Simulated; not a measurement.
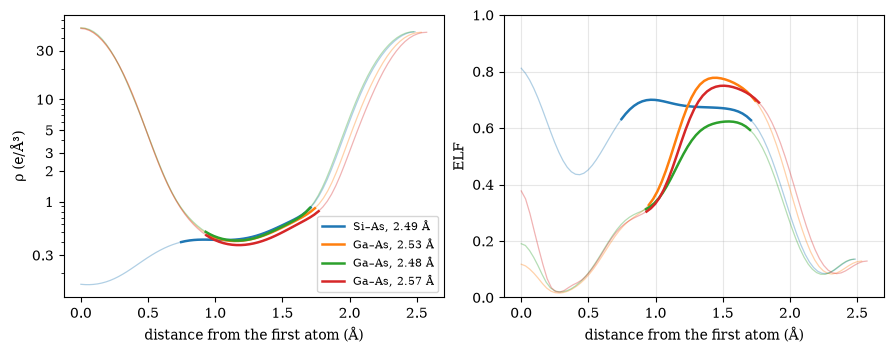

Figure. Ga₃SiAs₃ (slab). Valence pseudo-density and ELF along straight lines between neighbouring atoms. Thin, pale parts lie inside the atomic spheres.

A point of a scan over the structure, not its minimum; not relaxed (largest force 1.3 eV/Å); PAW files of the earlier set (soft_1); the program warned that a starting moment wasn't kept; spin-polarised.

The calculation used DFT PBE, scalar-relativistic, plane waves, PAW.

In a PAW calculation such maps are meaningful between the atoms, not at the nuclei.

```cif
data_structure
_symmetry_space_group_name_H-M 'P 1'
_symmetry_Int_Tables_number 1
_cell_length_a 4.0630
_cell_length_b 5.7459
_cell_length_c 19.8924
_cell_angle_alpha 90.000
_cell_angle_beta 90.000
_cell_angle_gamma 90.000
_cell_volume 464.40
loop_
_atom_site_label
_atom_site_type_symbol
_atom_site_fract_x
_atom_site_fract_y
_atom_site_fract_z
_atom_site_occupancy
Ga1 Ga 0.50000 0.50000 0.20108 1
As1 As 0.00000 0.25000 0.20108 1
Ga2 Ga 0.00000 0.06360 0.31462 1
As2 As 0.50000 0.80956 0.29456 1
Ga3 Ga 0.50000 0.48779 0.37962 1
As3 As 0.00000 0.28941 0.42189 1
Si1 Si 0.50000 0.28941 0.49398 1
```

Question: What can be read from the curves?

Answer: Si–As (2.49 Å): the density is about 0.44 e/Å³ at the midpoint; the ELF peaks at about 0.70 between the atoms.
Ga–As (2.53 Å): the density is about 0.43 e/Å³ at the midpoint; the ELF peaks at about 0.80 between the atoms.
Ga–As (2.48 Å): ρ is about 0.42 e/Å³ halfway; the ELF is about 0.55 at the midpoint.
Ga–As (2.57 Å): ρ at the midpoint is about 0.39 e/Å³; the ELF peaks at about 0.75 between the atoms.

Timing: a run of the PBE relaxation behind this (7 atoms in its input) took 3.2 min of wall time on 4 threads of Arm Neoverse V1, with a peak memory of 1.2 GiB. Launch command: `dft run input.yaml --threads 4 --pin off --max-ram 12288MiB --backend cpu --events-out ev --progress --plain --runs-dir out`. The host was shared, and the program was a development build.
